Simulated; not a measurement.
**Single-point calculation of CaNiN**

The run: single-point calculation of CaNiN (P4₂/mmc, 6 atoms in the cell). Method and program: DFT PBEsol, scalar-relativistic, plane waves, PAW, spin-polarised.

The structure derives from an entry of the Crystallography Open Database. Figures and captions count atoms from 1; the log counts them from 0 in places.

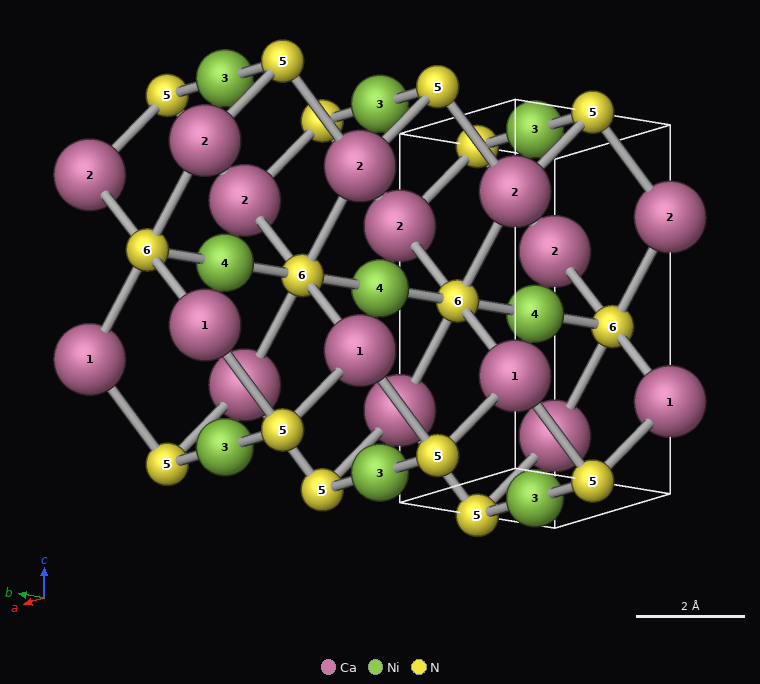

Fig. 1: The input geometry (ball-and-stick view of the cell of the calculation, repeated 1 × 3 × 1, seen at an oblique angle; atoms are numbered from 1 in the order of the input). An atom can appear more than once, as a periodic image. Near neighbours in the periodic cell (some may lie outside the picture): Ca has 4 N at 2.51 Å; Ni has 2 N at 1.79 Å; N has 4 Ca at 2.51 Å and 2 Ni at 1.79 Å.

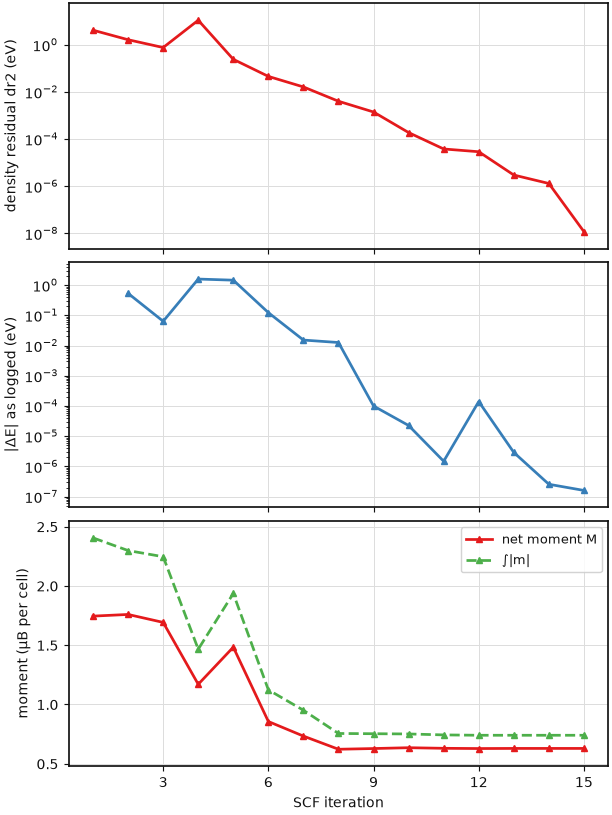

Fig. 2: Convergence of the self-consistent field: density residual dr2, size of the energy change and magnetic moment against the SCF iteration. The residual comes down, with one marked jump up, by a factor of about 15, at step 4. The net moment goes from 1.7 to 0.6 μB per cell.

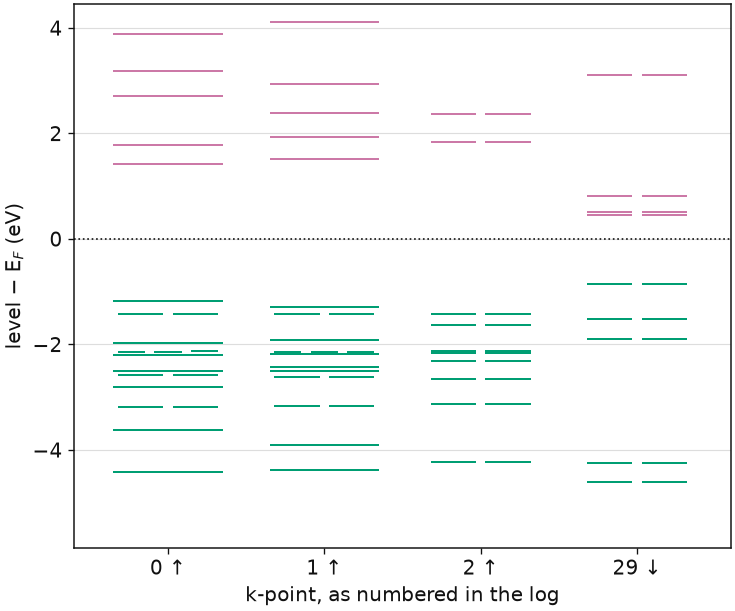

Fig. 3: Kohn–Sham levels near the Fermi level (dotted) at the few k-points that the log prints; levels within 0.02 eV of each other stand side by side. The system is metallic on the full mesh.

The input and output of the run follow.

## The input
```yaml
crystal:
  lattice:
    - [3.5809, 0.0, 0.0]
    - [0.0, 3.5809, 0.0]
    - [0.0, 0.0, 7.0096]
  atoms:
    - { symbol: Ca, position: [0.0, 0.0, 0.25] }
    - { symbol: Ca, position: [0.0, 0.0, 0.75] }
    - { symbol: Ni, position: [0.5, 0.5, 0.0], spin: 2.0 }
    - { symbol: Ni, position: [0.5, 0.5, 0.5], spin: 2.0 }
    - { symbol: "N", position: [0.0, 0.5, 0.0] }
    - { symbol: "N", position: [0.5, 0.0, 0.5] }
basis:
  ecutwfc: 420
kpoints:
  mp_grid: { grid: [6, 6, 4] }
hamiltonian:
  xc: pbesol
scf:
  occupations: { method: gaussian, width: 0.1 }
  lower_state_search: "off"
output:
  forces: true
  stress: true
  eigenvalues: true
  populations: true
magnetization:
  spin_polarized: true
```

Command:
```bash
dft run input.yaml --threads 1 --pin off --max-ram 2560MiB --backend cpu --events-out ev --progress --plain --runs-dir out
```

## Output
```
Engine: dft, aarch64-unknown-linux-gnu
Pseudopotentials: kind: paw
Pseudopotential: Ca, paw, valence charge 10, recommended cutoff 420 eV (normal), Ca.paw
Pseudopotential: Ni, paw, valence charge 18, recommended cutoff 420 eV (normal), Ni.paw
Pseudopotential: N, paw, valence charge 5, recommended cutoff 420 eV (normal), N.paw
Functional definition: PBEsol
  exchange = pbesol_x
  correlation = pbesol_c
Crystal: 6 atoms, lattice volume = 89.883 Å³
Basis set: ecut = 420 eV, 1747 PW (Γ), exchange–correlation on 48×48×96 points (8 copies of the dense FFT grid, shifted against one another)
Bands: 42, of which v1, the nominal top of the filled ones, is band 33 counted from 1 (32 counted from 0)
Symmetry: 16 space group operations
Space group: P42/mmc (ITA 131), of the structure as read, at distance tolerance 4.5e-5 Å
Magnetic group: BNS 131.435 (UNI 1095), of the structure as read, at distance tolerance 4.5e-5 Å
k-points: 30 of 144
Non-local potential: Ca, projectors of the file, l = 0: 3, l = 1: 2, l = 2: 2
Non-local potential: Ni, projectors of the file, l = 0: 3, l = 1: 2, l = 2: 3, l = 3: 1
Non-local potential: N, projectors of the file, l = 0: 2, l = 1: 2, l = 2: 1
PAW form: soft (Blöchl's): semilocal exchange-correlation on the pseudo side does not see the compensation charge
PAW frozen core: Ca, regenerated for the run's functional, and the local potential with it (the file was generated under x = pbe(κ = 0.804, μ = 0.2195149727645171), c = pbe(β = 0.06672455060314922))
PAW frozen core: Ni, regenerated for the run's functional, and the local potential with it (the file was generated under x = pbe(κ = 0.804, μ = 0.2195149727645171), c = pbe(β = 0.06672455060314922))
PAW frozen core: N, regenerated for the run's functional, and the local potential with it (the file was generated under x = pbe(κ = 0.804, μ = 0.2195149727645171), c = pbe(β = 0.06672455060314922))
PAW one-centre angular grid: Ca, 110 points (default); XC on 64 Gauss nodes
PAW one-centre angular grid: Ni, 590 points (default); XC on 64 Gauss nodes
PAW one-centre angular grid: N, 110 points (default); XC on 64 Gauss nodes
Initial density: superposition of atomic densities (chi_scale 0.1, normalization cell, long waves kept (reshape's long-wave potential 0.00 eV rms))
Starting moments: Σ|m| = 4 μB on 2 of 6 sites
Initial wavefunctions: pseudopotential atomic-orbital guess
Functional: x = pbesol(κ = 0.804, μ = 0.12345679012345678), c = pbesol(β = 0.046)
SCF iter   1: F=—  HF=-15958.915652 eV  |F-HF|=—  |Δ(HF+E_count)|=         —  Δρ=9.17e-2 (↑9.17e-2 ↓6.46e-2)  dr2=4.16e0  dr2_m=3.67e0  M=1.745 μB ∫|m|=2.405 μB  β_m=0.30  ethr=3.10e-3  ⟨swp⟩=8.8  Hψ=11907  notcnv=0  defer=1
preconditioner: auto → Kerker (q_TF=auto, 2.591 Å⁻¹)  [metal: Δε(μ)=0.015 eV  Ē_g=11.872 eV  σ=0.100 eV  W_gap=0.08  n_scr=28 (ndim 8)  ℏωp=26.6 eV  f_vac=0.000  D(μ)=1.92/eV (n_scr^D=8)]
spin=Collinear: Kerker preconditioning applied to the charge; magnetization (m = ρ↑ − ρ↓) channel mixes plain (no charge-response kernel on spin).
SCF iter   2: F=—  HF=-15958.381164 eV  |F-HF|=—  |Δ(HF+E_count)|=   5.34e-1  Δρ=9.21e-2 (↑6.09e-2 ↓9.21e-2)  dr2=1.64e0  dr2_m=4.37e0  M=1.759 μB ∫|m|=2.298 μB  β_m=0.30  ethr=3.10e-3  ⟨swp⟩=2.8  Hψ=4063  notcnv=0  defer=224
Mixer restart at iter 2: flushing history
spin-set hold released at iteration 2 (the charge has settled, or the pull on large starting moments outlasts its swing): the magnetisation degrees of freedom join the quasi-Newton model from the next iteration; the mixer history was flushed
SCF iter   3: F=—  HF=-15958.444829 eV  |F-HF|=—  |Δ(HF+E_count)|=   6.37e-2  Δρ=5.73e-2 (↑5.73e-2 ↓5.53e-2)  dr2=7.65e-1  dr2_m=2.36e0  M=1.692 μB ∫|m|=2.246 μB  β_m=0.62  ethr=2.49e-3  ⟨swp⟩=2.1  Hψ=3201  notcnv=0  defer=224
SCF iter   4: F=—  HF=-15960.039714 eV  |F-HF|=—  |Δ(HF+E_count)|=    1.59e0  Δρ=1.05e-1 (↑3.12e-2 ↓1.05e-1)  dr2=1.10e1  dr2_m=1.19e0  M=1.170 μB ∫|m|=1.466 μB  β_m=0.20  ethr=1.16e-3  ⟨swp⟩=3.5  Hψ=5615  notcnv=0  defer=229  recentre
SCF iter   5: F=—  HF=-15958.575294 eV  |F-HF|=—  |Δ(HF+E_count)|=    1.46e0  Δρ=3.45e-2 (↑3.44e-2 ↓3.45e-2)  dr2=2.42e-1  dr2_m=9.07e-1  M=1.483 μB ∫|m|=1.936 μB  β_m=0.53  ethr=1.16e-3  ⟨swp⟩=3.8  Hψ=5420  notcnv=0  defer=212
SCF iter   6: F=—  HF=-15958.698620 eV  |F-HF|=—  |Δ(HF+E_count)|=   1.23e-1  Δρ=9.95e-3 (↑9.95e-3 ↓7.60e-3)  dr2=4.56e-2  dr2_m=4.30e-2  M=0.856 μB ∫|m|=1.123 μB  β_m=0.53  ethr=3.67e-4  ⟨swp⟩=2.5  Hψ=4856  notcnv=0  defer=212
SCF iter   7: F=—  HF=-15958.713797 eV  |F-HF|=—  |Δ(HF+E_count)|=   1.52e-2  Δρ=5.72e-3 (↑5.72e-3 ↓5.70e-3)  dr2=1.63e-2  dr2_m=1.99e-2  M=0.733 μB ∫|m|=0.951 μB  β_m=0.77  ethr=6.91e-5  ⟨swp⟩=1.6  Hψ=2706  notcnv=0  defer=212
SCF iter   8: F=—  HF=-15958.726387 eV  |F-HF|=—  |Δ(HF+E_count)|=   1.26e-2  Δρ=1.68e-3 (↑1.68e-3 ↓1.54e-3)  dr2=4.03e-3  dr2_m=5.82e-4  M=0.622 μB ∫|m|=0.755 μB  β_m=0.72  ethr=2.48e-5  ⟨swp⟩=2.0  Hψ=3761  notcnv=0  defer=212
SCF iter   9: F=—  HF=-15958.726287 eV  |F-HF|=—  |Δ(HF+E_count)|=   9.98e-5  Δρ=9.03e-4 (↑7.99e-4 ↓9.03e-4)  dr2=1.41e-3  dr2_m=1.66e-4  M=0.628 μB ∫|m|=0.753 μB  β_m=0.86  ethr=6.11e-6  ⟨swp⟩=1.0  Hψ=2506  notcnv=0  defer=210
SCF iter  10: F=—  HF=-15958.726264 eV  |F-HF|=—  |Δ(HF+E_count)|=   2.26e-5  Δρ=4.68e-4 (↑4.68e-4 ↓1.49e-4)  dr2=1.89e-4  dr2_m=3.79e-5  M=0.635 μB ∫|m|=0.751 μB  β_m=0.93  ethr=2.13e-6  ⟨swp⟩=2.0  Hψ=3141  notcnv=0  defer=210
SCF iter  11: F=—  HF=-15958.726266 eV  |F-HF|=—  |Δ(HF+E_count)|=   1.48e-6  Δρ=1.43e-4 (↑1.43e-4 ↓1.07e-4)  dr2=3.81e-5  dr2_m=2.67e-6  M=0.630 μB ∫|m|=0.743 μB  β_m=0.91  ethr=2.86e-7  ⟨swp⟩=1.5  Hψ=2744  notcnv=0  defer=210
SCF iter  12: F=—  HF=-15958.726405 eV  |F-HF|=—  |Δ(HF+E_count)|=   1.40e-4  Δρ=1.27e-4 (↑8.85e-5 ↓1.27e-4)  dr2=2.91e-5  dr2_m=4.62e-7  M=0.628 μB ∫|m|=0.740 μB  β_m=0.76  ethr=5.77e-8  ⟨swp⟩=2.0  Hψ=3463  notcnv=0  defer=210
SCF iter  13: F=—  HF=-15958.726402 eV  |F-HF|=—  |Δ(HF+E_count)|=   2.90e-6  Δρ=3.75e-5 (↑2.58e-5 ↓3.75e-5)  dr2=2.99e-6  dr2_m=5.64e-8  M=0.629 μB ∫|m|=0.740 μB  β_m=0.88  ethr=4.41e-8  ⟨swp⟩=1.2  Hψ=2352  notcnv=0  defer=210
SCF iter  14: F=—  HF=-15958.726402 eV  |F-HF|=—  |Δ(HF+E_count)|=   2.56e-7  Δρ=2.66e-5 (↑1.85e-5 ↓2.66e-5)  dr2=1.31e-6  dr2_m=1.63e-8  M=0.629 μB ∫|m|=0.740 μB  β_m=0.72  ethr=4.53e-9  ⟨swp⟩=1.1  Hψ=2321  notcnv=0  defer=210
SCF iter  15: F=-15958.726402 eV  HF=-15958.726402 eV  |F-HF|=4.40e-9  |Δ(HF+E_count)|=   1.60e-7  Δρ=1.83e-6 (↑1.60e-6 ↓1.83e-6)  dr2=1.19e-8  dr2_m=6.42e-10  M=0.629 μB ∫|m|=0.740 μB  ethr=1.52e-10  ⟨swp⟩=10.2  Hψ=12441  notcnv=0
SCF 1 converged in 15 iterations: F = -15958.726402 eV  dr2 = 1.19e-8
  greatest PAW one-centre occupation: 1.001 electrons in one spin orbital (limit 2), on the Ni atom at site 3 (counted from 0), in its partial waves of l = 1
SCF converged after 15 iterations
Magnetization: 0.6288 μB (33.3144 up, 32.6856 down)
Absolute magnetization: 0.7417 μB (∫|ρ↑−ρ↓|, with the PAW one-centre terms)
Spin contamination: 0.0042 ħ² per cell (⟨S²⟩ above its minimum at these occupations)
Per-site moments (μB) at R_I (Å): [(0.0017231978475632803, 1.033443566444434), (0.0017231978475632692, 1.0334435664444337), (0.2172009271584936, 0.7385606250000001), (0.2172009271584936, 0.7385606250000001), (0.07653196569083809, 0.7385606250000001), (0.07653196569083857, 0.7385606250000001)]
Free energy (F): -15958.726402 eV
Harris-Foulkes:  -15958.726402 eV  (|F-HF|=4.40e-9)
Internal energy: -15958.713407 eV  (E = F + TS)
E sigma→0 (E₀):  -15958.719904 eV
Entropy (-TS):   -0.012995 eV (-2.166 meV/atom)
Fermi energy:    10.208108 eV
--- Per-component energies (eV) ---
  E_band       = -1046.230704
  E_kinetic    = 1378.873155
  E_local      = -11034.918528  (includes V_loc(G=0)·N_el)
  E_nonlocal   = 1491.211005
  E_hartree    = 4519.278014
  E_xc         = -558.891992
  E_vxc        = -710.354824  (∫ρ·V_xc dr)
  E_paw        = -5105.172445  (= ΣΔE_a)
  E_vpaw       = -1209.602559  (= ΣTr[D̂ρ^β])
  E_aug_tail   = 0.001114  (compensation charges beyond the density's cutoff)
  E_ewald      = -6649.782095
  E_core_change = 0.688364  (= ΣΔE_core)
  E_smearing   = -0.012995  (= −TS)
  E_closure    = 0.000000  (closes the sum)
  Σ components = -15958.726402   (vs F -15958.726402, Δ=0.00e0)
--- Forces (eV/Å), atoms counted from 1 ---
  atom   1  Ca    -0.00000000     0.00000000    -0.00000000
  atom   2  Ca     0.00000000     0.00000000     0.00000000
  atom   3  Ni     0.00000000    -0.00000000    -0.00000000
  atom   4  Ni     0.00000000    -0.00000000    -0.00000000
  atom   5  N      0.00000000    -0.00000000     0.00000000
  atom   6  N      0.00000000    -0.00000000    -0.00000000
  max |Σ_I F_I| component: 2.54e-28 eV/Å
--- Stress (GPa, compression-positive) ---
       -6.769492       0.000000      -0.000000
        0.000000      -6.769492      -0.000000
       -0.000000      -0.000000      -2.597425
  P = ⅓ Tr σ = -5.3788 GPa (-53.788 kbar)
--- Band table (eV; the first three rows and the last of 60) ---
  k-point 0 ↑: bands = ["-92.9341", "-92.9341", "-54.1029", "-54.1029", "-53.2051", "-53.2051", "-53.1065", "-53.1051", "-29.5818", "-29.5573", "-11.0082", "-10.6664", "-10.6664", "-10.6305", "-10.6305", "-10.5990", "-4.6058", "-4.0949", "5.7885", "6.5886", "7.0166", "7.0166", "7.3938", "7.6219", "7.6219", "7.7012", "8.0156", "8.0641", "8.0641", "8.0760", "8.2347", "8.7866", "8.7866", "9.0289", "11.6304", "11.9929", "12.9135", "13.3961", "14.0958", "15.9485", "15.9485", "16.0204"]
  k-point 1 ↑: bands = ["-92.9341", "-92.9341", "-54.1029", "-54.1029", "-53.2051", "-53.2051", "-53.1063", "-53.1053", "-29.5782", "-29.5609", "-10.9517", "-10.6628", "-10.6616", "-10.6616", "-10.6352", "-10.6352", "-4.5277", "-4.1668", "5.8240", "6.3101", "7.0446", "7.0446", "7.5875", "7.5875", "7.7029", "7.7854", "8.0244", "8.0671", "8.0717", "8.0717", "8.2904", "8.7835", "8.7835", "8.9131", "11.7287", "12.1346", "12.5889", "13.1372", "14.3224", "15.7382", "15.7382", "16.0078"]
  k-point 2 ↑: bands = ["-92.9341", "-92.9341", "-54.1029", "-54.1029", "-53.2051", "-53.2051", "-53.1058", "-53.1058", "-29.5696", "-29.5696", "-10.8109", "-10.8109", "-10.6536", "-10.6536", "-10.6433", "-10.6433", "-4.3441", "-4.3441", "5.9837", "5.9837", "7.0766", "7.0766", "7.5499", "7.5499", "7.8909", "7.8909", "8.0457", "8.0457", "8.0788", "8.0788", "8.5848", "8.5848", "8.7805", "8.7805", "12.0550", "12.0550", "12.5702", "12.5702", "15.0618", "15.0618", "15.6013", "15.6013"]
  k-point 29 ↓: bands = ["-92.6519", "-92.6519", "-53.7511", "-53.7511", "-52.9451", "-52.9451", "-52.8987", "-52.8987", "-29.5336", "-29.5336", "-10.8951", "-10.8951", "-10.8417", "-10.8417", "-10.6795", "-10.6795", "-3.2396", "-3.2396", "3.7545", "3.7545", "5.5919", "5.5919", "5.9644", "5.9644", "8.3054", "8.3054", "8.6914", "8.6914", "9.3546", "9.3546", "10.6625", "10.6625", "10.7139", "10.7139", "11.0232", "11.0232", "13.3146", "13.3146", "15.6013", "15.6013", "16.1987", "16.1987"]
--- Löwdin populations: 6 sites ---
  site symbol       q [e]    m [muB]
     0     Ca      8.5021    -0.0077
     1     Ca      8.5021    -0.0077
     2     Ni     17.7222     0.2036
     3     Ni     17.7222     0.2036
     4      N      6.2296     0.1302
     5      N      6.2296     0.1302
  spilling = 0.016546 (of n_electrons = 66.000000)
```

## File populations.tsv
```
# site	symbol	l	j	q_up	q_dn
# orbitals = lowdin
# n_electrons = 66.000000
# spilling = 0.016546
0	Ca	0_3S	-	0.993104	0.993100
0	Ca	0_4S	-	0.259536	0.267654
0	Ca	1_3P	-	2.994560	2.994155
1	Ca	0_3S	-	0.993104	0.993100
1	Ca	0_4S	-	0.259536	0.267654
1	Ca	1_3P	-	2.994560	2.994155
2	Ni	0_3S	-	0.996557	0.996560
2	Ni	0_4S	-	0.452007	0.457108
2	Ni	1_3P	-	2.998327	2.998274
2	Ni	2_3D	-	4.516003	4.307400
3	Ni	0_3S	-	0.996557	0.996560
3	Ni	0_4S	-	0.452007	0.457108
3	Ni	1_3P	-	2.998327	2.998274
3	Ni	2_3D	-	4.516003	4.307400
4	N	0_2S	-	0.849663	0.848278
4	N	1_2P	-	2.330267	2.201420
5	N	0_2S	-	0.849663	0.848278
5	N	1_2P	-	2.330267	2.201420
```

## Key numbers

- outcome: converged
- space group (tolerance 0.01 Å): P4₂/mmc (131)
- electrons treated: 66
- free energy: −15958.7264 eV
- Fermi energy: 10.208 eV
- gap on the k-point mesh: none (metallic)
- net moment of the cell: 0.63 μB
- integrated absolute moment: 0.74 μB
- pressure: −5.38 GPa
- largest force (length of the vector): under 0.001 eV/Å
- hardware: 1 thread of Arm Neoverse V2, 24 GiB of memory available, shared host
- wall time: 18 s
- peak memory: 0.44 GiB
